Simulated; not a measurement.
GdMg2Pb2, space group I4/mmm: site moment.

Level of theory: PBEsol with U = 6 eV on Gd f; plane-wave spin-polarised DFT, collinear, default PAW files, self-consistent single point. Run with cutoff 420 eV, 12×12×6 k-mesh, Fermi-Dirac occupations, smearing width 0.1 eV, search for lower states off, initial order antiferro q=(0,0,1/2) +-, supercell matrix ([1, 0, 0], [0, 1, 0], [0, 0, 2]), start orbitals atoms, starting moments 7 -7 0 0 0 0 0 0 0 0 μB. The program's warnings: filled band counts differ across k points. Functional: PBEsol with U = 6 eV on Gd f. The state is antiferromagnetic and need not be the lowest. The program's own search for lower states was off in the run that this rests on. The 4f shell is half filled, so it carries no orbital moment to first order.

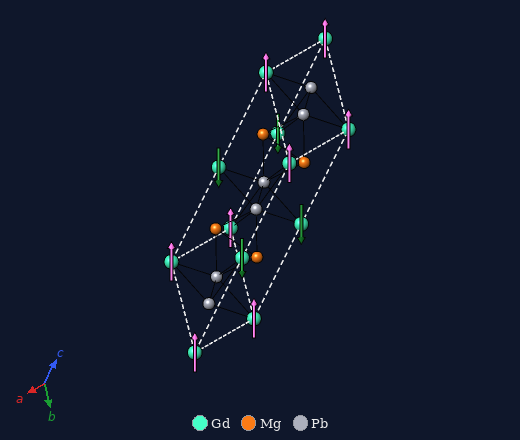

Site moment as arrows, the longest 7.20 μB. Up and down stand for the sign. Arrows give size and sign along the axis of quantisation, drawn up and down the page. The two directions have two colours. Bonds to atoms that aren't drawn are left out. Some periodic images of atoms are drawn too.

**Question.** What are the main numbers here, and why do they look so?

Of the site moment by atom, the largest in size is 7.20 μB, on Gd1. By Hund's rule a half-filled 4f shell holds seven parallel spins, so Gd carries about 7 μB. Opposed moments of equal size cancel, so the cell has no net moment. Symmetry leaves 3 kinds of site among the 10 atoms, and equivalent atoms carry values of equal size.

The run (SCF, PBEsol+U, spin-polarised, GdMg2Pb2, 10 atoms, k-mesh 12×12×6, cutoff 420 eV) took 3.4 min on 2 threads of Arm Neoverse V2, shared host.

[Hosts, paths, dates, database ids (printed as entryN), source tags and the programs' standing remarks are cut or masked in the printed files.]

[Where a cell is said to come from a database of computed structures, the database is the Materials Project.]
